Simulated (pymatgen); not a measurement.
# Which cubic lattice, and how large?

The plot shows the powder lines of a cubic crystal, for Mo Kα radiation (0.7107 Å). The first eight lines stand at 2θ = 15.08°, 18.50°, 21.40°, 23.96°, 26.28°, 30.44°, 32.33° and 34.14°. What is the lattice, and how long is the edge of its cell?

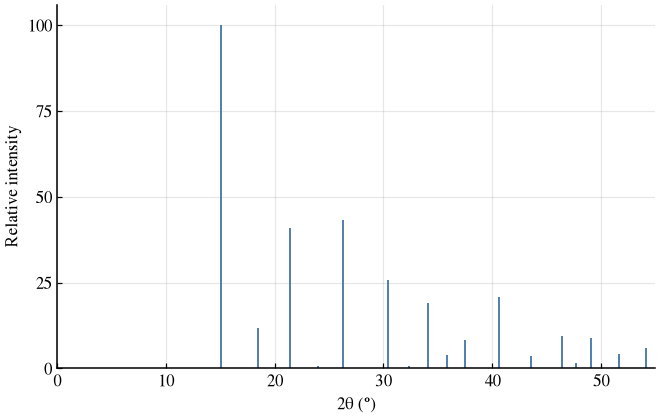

**Answer.**

For a cubic cell sin² θ = λ²(h² + k² + l²)/(4a²), so the values of sin² θ stand to each other as sums of three squares. Divided by the first they become whole only when multiplied by 2:

| 2θ (°) | sin² θ | ratio to the first | × 2 | hkl | a (Å) |
| --- | --- | --- | --- | --- | --- |
| 15.08 | 0.01722 | 1.000 | 2 | 110 | 3.830 |
| 18.50 | 0.02584 | 1.501 | 3 | 111 | 3.829 |
| 21.40 | 0.03447 | 2.002 | 4 | 200 | 3.828 |
| 23.96 | 0.04309 | 2.502 | 5 | 210 | 3.828 |
| 26.28 | 0.05168 | 3.001 | 6 | 211 | 3.829 |
| 30.44 | 0.06892 | 4.003 | 8 | 220 | 3.829 |
| 32.33 | 0.07751 | 4.502 | 9 | 221 | 3.829 |
| 34.14 | 0.08617 | 5.004 | 10 | 310 | 3.828 |

The sums are 2, 3, 4, 5, 6, 8, 9, 10. Lines such as (210), which mixes even and odd indices and has an odd sum, rule out both face and body centring, so the lattice is primitive. Each line then gives a = λ√(h² + k² + l²)/(2 sin θ); the mean is 3.829 Å. The pattern is a simulation for SrCoO₃, whose cell in it measures 3.829 Å. Lines under 0.5 % of the strongest are left out.

Run time: 1.6 s on 1 thread of Arm Neoverse V1, shared host (pymatgen, X-ray powder pattern, SrCoO3).
